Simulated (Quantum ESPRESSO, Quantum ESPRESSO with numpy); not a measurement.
## K2Se: Seebeck coefficient, 300 K against p-type doping, fitted and tested on a withheld row

System: K2Se, 2 K and 1 Se in the cell, space group Fm-3m. Cell as run: a = 5.237, b = 5.237, c = 5.237 Å, angles 60.0, 60.0, 60.0°, 3 atoms. From the study “Band extrema and thermoelectric coefficients of K2Se”.

Method: DFT LDA, scalar-relativistic, plane waves, GBRV ultrasoft pseudopotentials (Quantum ESPRESSO 7.5). Settings shared by all rows: cutoff 40 Ry. Semilocal functionals usually give gaps that are too small, and light masses that are too light along with them. Spin–orbit coupling is left out, which can shift and split bands of the heavier elements.

Mean of the diagonal.

Results; the value marked ? is withheld:

| p-type doping (cm⁻³) | Seebeck coefficient, 300 K (μV/K) |
| --- | --- |
| 1.000e17 | 1080.1 |
| 1.000e18 | 881.7 |
| 3.000e18 | 787.0 |
| 1.000e19 | 683.3 |
| 3.000e19 | 588.6 |
| 1.000e20 | 484.9 |
| 3.000e20 | ? |
| 1.000e21 | 287.2 |

Choose a law, fit it, and give the withheld Seebeck coefficient, 300 K (p-type doping = 3.000e20 cm⁻³).

**Law.** For a non-degenerate semiconductor the Seebeck coefficient moves by (k/e) ln 10 = 198 μV/K for each decade of carriers, a straight line in log10 n. Only rows with |S| over 200 μV/K (a picked bound, near the onset of degeneracy) and past any maximum of |S| are used. In symbols, S = c0 + c1 log10 n, with Seebeck coefficient, 300 K in μV/K.

**Fit.** Least squares on 7 rows: the means are 18.9934 for log10 n and 684.686 for the value; the sums about the means are Sxx = 10.5008 and Sxy = -2081.94. So c1 = Sxy/Sxx = -198.266 and c0 = 684.686 − c1 × 18.9934 = 4450.44.

| p-type doping (cm⁻³) | log10 n | computed | fit | computed − fit |
| --- | --- | --- | --- | --- |
| 1.000e17 | 17 | 1080.1 | 1079.92 | 0.18 |
| 1.000e18 | 18 | 881.7 | 881.65 | 0.05 |
| 3.000e18 | 18.477 | 787.0 | 787.08 | -0.08 |
| 1.000e19 | 19 | 683.3 | 683.39 | -0.09 |
| 3.000e19 | 19.477 | 588.6 | 588.81 | -0.21 |
| 1.000e20 | 20 | 484.9 | 485.12 | -0.22 |
| 1.000e21 | 21 | 287.2 | 286.85 | 0.35 |

The slope is -198 μV/K a decade, 100 % of the non-degenerate 198.

**Prediction.** At p-type doping = 3.000e20 cm⁻³, log10 n = 20.477, so the law predicts 390.55 μV/K. The computed value is 390.4 μV/K, 0.15 below the prediction (under 0.1 % of it). The row lies between fitted rows, so this is an interpolation. The miss is smaller than the rms residual of the fit, 0.19.

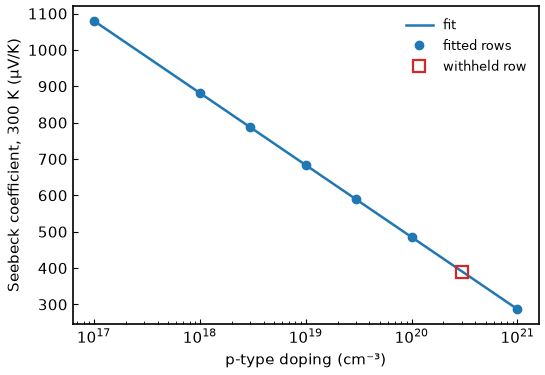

The rows, the fitted law and the withheld row.

Wall times in the study that this comes from, which may hold more runs than are used here (Quantum ESPRESSO's pw.x, LDA, K2Se, 3 atoms, cutoff 40 Ry), all on 4 MPI ranks of Arm Neoverse V2, shared host:

| run | k-mesh | dense mesh | runs | wall time |
| --- | --- | --- | --- | --- |
| SCF | 4×4×4 | – | 1 | 4.5 s |
| cell relaxation | 6×6×6 | – | 1 | 70 s |
| SCF | 6×6×6 | – | 1 | 11 s |
| states at fixed density | 14×14×14 | 14×14×14 | 1 | 53 s |
| bands at fixed density | – | – | 2 | 26 to 51 s each |

Each time is that of one step. Some steps read the files of earlier runs, which need not all be listed here.

[Hosts, paths, dates, database ids (printed as entryN), source tags and the programs' standing remarks are cut or masked in the printed files.]
